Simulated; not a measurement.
## Single-point calculation of Zr3O

- system: Zr3O (P6₃22, 8 atoms in the cell)
- method: DFT, PBEsol, plane waves, PAW, Ueff = 2 eV on Zr d, no spin polarisation

The structure derives from a Materials Project entry.

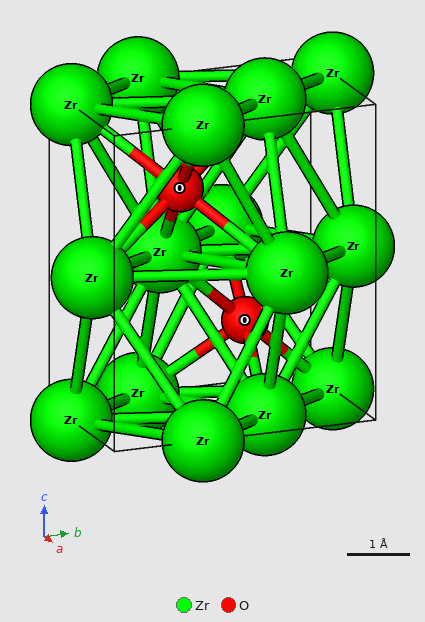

*The structure as given in the input (ball-and-stick view of the cell of the calculation, seen slightly off an axis).*

Near neighbours in the crystal (not all of them lie inside the picture): Zr has 2 O at 2.25 Å and 12 Zr at 3.14 to 3.28 Å; O has 6 Zr at 2.25 Å.

The input:
```yaml
crystal:
  lattice:
    - [5.5836031236, 0.0, 0.0]
    - [-2.7918015618, 4.8355421497, 0.0]
    - [0.0, 0.0, 5.1560071116]
  atoms:
    - { symbol: Zr, position: [0.0, 0.6605667316, 0.5] }
    - { symbol: Zr, position: [0.0, 0.3394332684, 0.0] }
    - { symbol: Zr, position: [0.6605667316, 0.6605667316, 0.0] }
    - { symbol: Zr, position: [0.6605667316, 0.0, 0.5] }
    - { symbol: Zr, position: [0.3394332684, 0.3394332684, 0.5] }
    - { symbol: Zr, position: [0.3394332684, 0.0, 0.0] }
    - { symbol: O, position: [0.6666666667, 0.3333333333, 0.75] }
    - { symbol: O, position: [0.3333333333, 0.6666666667, 0.25] }
basis:
  ecutwfc: 420
kpoints:
  mp_grid: { grid: [6, 6, 8] }
hamiltonian:
  xc: pbesol
  hubbard: { sites: [{ species: Zr, l: d, u_eff: 2.0 }], double_counting: fll }
scf:
  occupations: { method: tetrahedron_uncorrected }
output:
  forces: true
  eigenvalues: true
  stress: true
```

Command:
```bash
dft run input.yaml --threads 2 --pin off --max-ram 5120MiB --backend cpu --events-out ev --progress --plain --runs-dir out
```

Output:
```
Zr: projections on atomic orbitals take those of the free atom [Ar 3d10] 4s2 4p6 4d2 5s2, of charge +0.00 (hamiltonian.pseudopotentials.projection_atoms); the dataset's partial waves leave at most 4.4e-6 of an orbital's norm unspanned inside its sphere
O: projections on atomic orbitals take those of the free atom [He] 2s2 2p4, of charge +0.00 (hamiltonian.pseudopotentials.projection_atoms); the dataset's partial waves leave at most 1.9e-8 of an orbital's norm unspanned inside its sphere
Engine: dft, x86_64-unknown-linux-gnu
Pseudopotentials: kind: paw
Pseudopotential: Zr, paw, valence charge 12, recommended cutoff 420 eV (normal), Zr.paw
Pseudopotential: O, paw, valence charge 6, recommended cutoff 420 eV (normal), O.paw
Functional definition: PBEsol
  exchange = pbesol_x
  correlation = pbesol_c
Crystal: 8 atoms, lattice volume = 139.211 Å³
Basis set: ecut = 420 eV, 2765 PW (Γ), exchange–correlation on 80×80×72 points (8 copies of the dense FFT grid, shifted against one another)
Bands: 51, of which v1, the nominal top of the filled ones, is band 42 counted from 1 (41 counted from 0)
Symmetry: 12 space group operations
Space group: P6322 (ITA 182), of the structure as read, at distance tolerance 5.2e-5 Å
k-points: 35 of 288 (time reversal used)
Non-local potential: Zr, projectors of the file, l = 0: 3, l = 1: 2, l = 2: 2, l = 3: 2
Non-local potential: O, projectors of the file, l = 0: 2, l = 1: 2, l = 2: 1
PAW form: soft (Blöchl's): semilocal exchange-correlation on the pseudo side does not see the compensation charge
PAW frozen core: Zr, regenerated for the run's functional, and the local potential with it (the file was generated under x = pbe(κ = 0.804, μ = 0.2195149727645171), c = pbe(β = 0.06672455060314922))
PAW frozen core: O, regenerated for the run's functional, and the local potential with it (the file was generated under x = pbe(κ = 0.804, μ = 0.2195149727645171), c = pbe(β = 0.06672455060314922))
PAW one-centre angular grid: Zr, 590 points (default); XC on 64 Gauss nodes
PAW one-centre angular grid: O, 110 points (default); XC on 64 Gauss nodes
Initial density: superposition of atomic densities (chi_scale 0.1, normalization cell, long waves of neutral atoms under a Hubbard term (reshape's long-wave potential 0.05 eV rms, cloud 2.41 Å wide))
Initial wavefunctions: pseudopotential atomic-orbital guess
Functional: x = pbesol(κ = 0.804, μ = 0.12345679012345678), c = pbesol(β = 0.046)
SCF iter   1: F=—  HF=-25893.910021 eV  |F-HF|=—  |Δ(HF+E_count)|=         —  Δρ=1.39e-1  dr2=3.59e1  ethr=3.10e-3  ⟨swp⟩=6.2  Hψ=7011  notcnv=0
preconditioner: auto → Kerker (q_TF=auto, 2.508 Å⁻¹)  [metal: no gap  n_scr=28 (ndim 8)  ℏωp=18.9 eV  f_vac=0.000]
SCF iter   2: F=—  HF=-25888.249426 eV  |F-HF|=—  |Δ(HF+E_count)|=    5.66e0  Δρ=4.27e-2  dr2=3.04e0  ethr=3.10e-3  ⟨swp⟩=4.0  Hψ=4243  notcnv=0  defer=84
SCF iter   3: F=—  HF=-25887.861884 eV  |F-HF|=—  |Δ(HF+E_count)|=   3.88e-1  Δρ=2.07e-2  dr2=1.52e0  ethr=3.10e-3  ⟨swp⟩=2.0  Hψ=2900  notcnv=0  defer=84
SCF iter   4: F=—  HF=-25887.458578 eV  |F-HF|=—  |Δ(HF+E_count)|=   4.03e-1  Δρ=6.29e-3  dr2=1.62e-1  ethr=1.81e-3  ⟨swp⟩=2.0  Hψ=2323  notcnv=0  defer=84
SCF iter   5: F=—  HF=-25887.415165 eV  |F-HF|=—  |Δ(HF+E_count)|=   4.34e-2  Δρ=1.12e-3  dr2=1.81e-3  ethr=1.93e-4  ⟨swp⟩=2.6  Hψ=2833  notcnv=0  defer=83
SCF iter   6: F=—  HF=-25887.415201 eV  |F-HF|=—  |Δ(HF+E_count)|=   3.61e-5  Δρ=2.66e-4  dr2=7.46e-5  ethr=2.15e-6  ⟨swp⟩=2.7  Hψ=2617  notcnv=0  defer=83
SCF iter   7: F=—  HF=-25887.415203 eV  |F-HF|=—  |Δ(HF+E_count)|=   2.12e-6  Δρ=4.90e-5  dr2=2.86e-6  ethr=8.88e-8  ⟨swp⟩=3.1  Hψ=3252  notcnv=0  defer=83
SCF iter   8: F=-25887.415203 eV  HF=-25887.415203 eV  |F-HF|=1.74e-8  |Δ(HF+E_count)|=   5.26e-9  Δρ=8.86e-6  dr2=9.06e-8  ethr=1.19e-10  ⟨swp⟩=8.7  Hψ=9016  notcnv=0
SCF 1 converged in 8 iterations: F = -25887.415203 eV  dr2 = 9.06e-8
  greatest PAW one-centre occupation: 0.996 electrons in one spin orbital (limit 2), on the Zr atom at site 5 (counted from 0), in its partial waves of l = 0
SCF converged after 8 iterations
Free energy (F): -25887.415203 eV
Harris-Foulkes:  -25887.415203 eV  (|F-HF|=1.74e-8)
Internal energy: -25887.413660 eV  (E = F + TS)
E sigma→0 (E₀):  -25887.415203 eV
Entropy (-TS):   -0.001543 eV (-0.193 meV/atom)
Fermi energy:    15.410426 eV
--- Per-component energies (eV) ---
  E_band       = -461.695985
  E_kinetic    = 2358.484609
  E_local      = -4274.034865  (includes V_loc(G=0)·N_el)
  E_nonlocal   = 583.334507
  E_hartree    = 1379.787385
  E_xc         = -1113.469583
  E_vxc        = -1335.774278  (∫ρ·V_xc dr)
  E_hubbard    = 12.652245  (on-site DFT+U / exact-exchange correction)
  E_vhub       = 6.912311  (the Hubbard potential's part of the band-sum identity)
  E_paw        = -17704.740632  (= ΣΔE_a)
  E_vpaw       = -560.204354  (= ΣTr[D̂ρ^β])
  E_aug_tail   = 0.005022  (compensation charges beyond the density's cutoff)
  E_ewald      = -7130.497247
  E_core_change = 1.064898  (= ΣΔE_core)
  E_smearing   = -0.001543  (= −TS)
  E_closure    = -0.000000  (closes the sum)
  Σ components = -25887.415203   (vs F -25887.415203, Δ=0.00e0)
--- Forces (eV/Å), atoms counted from 1 ---
  atom   1  Zr    -0.03083111     0.05340104     0.00000000
  atom   2  Zr     0.03083111    -0.05340104     0.00000000
  atom   3  Zr     0.03083111     0.05340104     0.00000000
  atom   4  Zr     0.06166221    -0.00000000     0.00000000
  atom   5  Zr    -0.03083111    -0.05340104     0.00000000
  atom   6  Zr    -0.06166221     0.00000000     0.00000000
  atom   7  O     -0.00000000    -0.00000000     0.00000000
  atom   8  O     -0.00000000     0.00000000    -0.00000000
  max |Σ_I F_I| component: 4.86e-17 eV/Å
--- Stress (GPa, compression-positive) ---
        2.343277       0.000000       0.000000
        0.000000       2.343277       0.000000
        0.000000       0.000000       2.734729
  P = ⅓ Tr σ = 2.4738 GPa (24.738 kbar)
--- Band table (eV; the first three rows and the last of 35) ---
  k-point 0: bands = ["-33.6860", "-33.5068", "-33.5001", "-33.5001", "-33.4863", "-33.4863", "-12.8457", "-12.0208", "-11.9839", "-11.8765", "-11.8765", "-11.8593", "-11.8593", "-11.8022", "-11.6459", "-11.6459", "-11.5859", "-11.5859", "-11.5567", "-11.3295", "-11.3295", "-11.2055", "-11.2055", "-11.2028", "-5.3190", "-4.2927", "7.9363", "8.4485", "8.4485", "8.5958", "8.5958", "8.9832", "10.5243", "13.7110", "13.8769", "14.0059", "14.0261", "14.0261", "14.4221", "14.4221", "15.4927", "16.1070", "16.1070", "16.1315", "16.3776", "16.3776", "16.7516", "16.7516", "17.4581", "17.4581", "18.0783"]
  k-point 1: bands = ["-33.6798", "-33.5141", "-33.4997", "-33.4982", "-33.4872", "-33.4853", "-12.8068", "-12.0001", "-11.9975", "-11.9856", "-11.9711", "-11.8200", "-11.8067", "-11.7895", "-11.7162", "-11.6263", "-11.5707", "-11.5314", "-11.4940", "-11.3226", "-11.3220", "-11.2463", "-11.2125", "-11.2066", "-5.2711", "-4.3245", "7.9621", "8.1820", "8.2961", "8.7094", "8.8716", "8.9003", "10.7075", "13.6588", "13.9459", "13.9864", "14.0612", "14.2112", "14.3040", "14.6046", "15.4212", "15.9931", "16.0062", "16.0070", "16.0445", "16.4030", "16.7772", "16.9894", "17.5874", "17.6608", "18.0307"]
  k-point 2: bands = ["-33.6617", "-33.5345", "-33.4974", "-33.4946", "-33.4879", "-33.4845", "-12.6959", "-12.1023", "-12.0769", "-12.0279", "-11.9296", "-11.8637", "-11.8587", "-11.8363", "-11.6213", "-11.6098", "-11.5717", "-11.4303", "-11.4144", "-11.3624", "-11.3030", "-11.3004", "-11.2262", "-11.2153", "-5.1395", "-4.4179", "7.9537", "8.0287", "8.0376", "8.7162", "8.9293", "9.0730", "11.1836", "13.5416", "13.9629", "14.1807", "14.2045", "14.2359", "14.4860", "14.8449", "15.2595", "15.6830", "15.7881", "15.8158", "15.8190", "16.0671", "16.7940", "17.4044", "17.6260", "17.7175", "18.1129"]
  k-point 34: bands = ["-33.5296", "-33.5296", "-33.5246", "-33.5246", "-33.5130", "-33.5130", "-12.5163", "-12.5163", "-12.0130", "-12.0130", "-11.9592", "-11.9592", "-11.6800", "-11.6800", "-11.5533", "-11.5533", "-11.4218", "-11.4218", "-11.3793", "-11.3793", "-11.3691", "-11.3691", "-11.3514", "-11.3514", "-4.7765", "-4.7765", "8.3042", "8.3042", "8.4003", "8.4003", "8.6400", "8.6400", "12.9938", "12.9938", "13.2964", "13.2964", "14.3493", "14.3493", "14.4235", "14.4235", "14.7259", "14.7259", "15.6095", "15.6095", "16.5823", "16.5823", "17.4350", "17.4350", "17.6302", "17.6302", "18.6676"]
Occupation matrices written to [file]
```

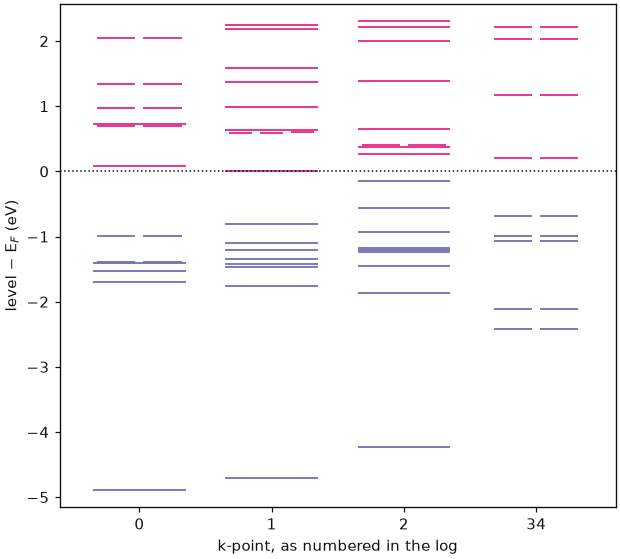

*Kohn–Sham levels near the Fermi level (dotted) at the few k-points that the log prints; levels within 0.02 eV of each other stand side by side.*

The system is metallic on the full mesh.

Key numbers:

```csv
quantity,value
outcome,converged
space group (tolerance 0.01 Å),P6₃22 (182)
electrons treated,84
free energy,−25887.4152 eV
Fermi energy,15.410 eV
gap on the k-point mesh,none (metallic)
pressure,2.47 GPa
largest force (length of the vector),0.062 eV/Å
hardware,"2 threads of AMD EPYC (Zen 3), 32 GiB of memory available, shared host"
wall time,26 s (CPU time 51 s)
peak memory,0.66 GiB
```

Notes:

Settings chosen away from the usual ones: scf.occupations.width removed; scf.occupations.method set to tetrahedron_uncorrected (from gaussian); hamiltonian.hubbard set to {"sites": [{"species": "Zr", "l": "d", "u_eff": 2.0}], "double_counting": "fll"}.
